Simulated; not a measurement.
# Neighbours in Cd₂Os₂O₇, shell by shell

Cd₂Os₂O₇ (space group Fd3̄m, No. 227), a = 10.151 Å. The picture shows the structure after relaxing cell and atoms with PBEsol.

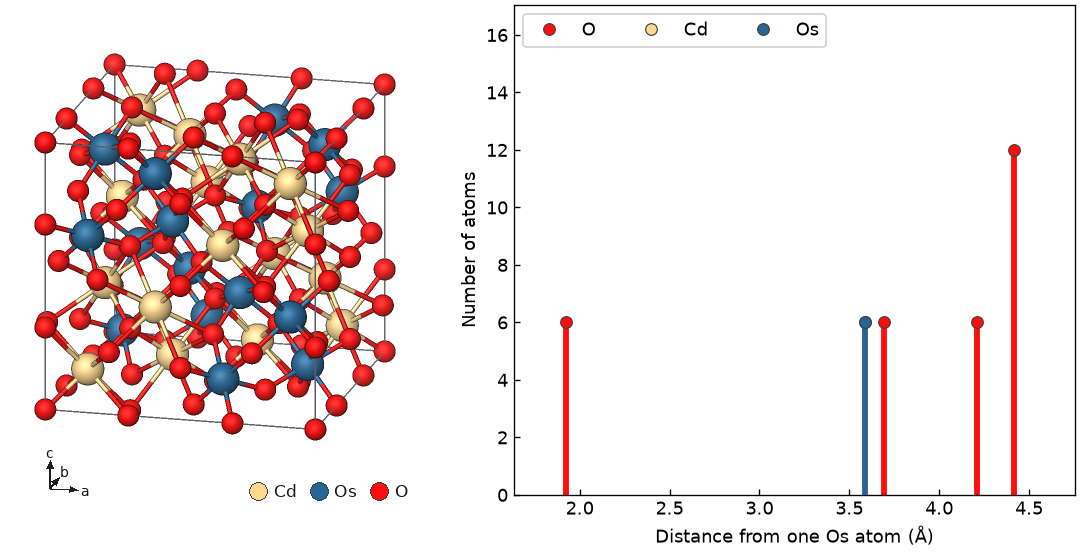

Counting outward from one Os, the atoms come in shells: 6 O at 1.92 Å, 6 Cd at 3.59 Å, 6 Os at 3.59 Å and 6 O at 3.69 Å. These are the distances at which a pair distribution function of the crystal peaks. The nearest other Os atoms lie 3.59 Å away, 1.87 times as far as the first shell.

```
distance (Å)  element  atoms
       1.922        O      6
       3.589       Cd      6
       3.589       Os      6
       3.691        O      6
       4.208        O      6
       4.418        O     12
```

Measured cost: 2.9 s on 1 × NVIDIA GB200 (shared by up to 2 runs) with 16 threads of Arm Neoverse V2, shared host (cell relaxation, PBEsol, Cd2Os2O7, 22 atoms, k-mesh 8×8×8, cutoff 420 eV).
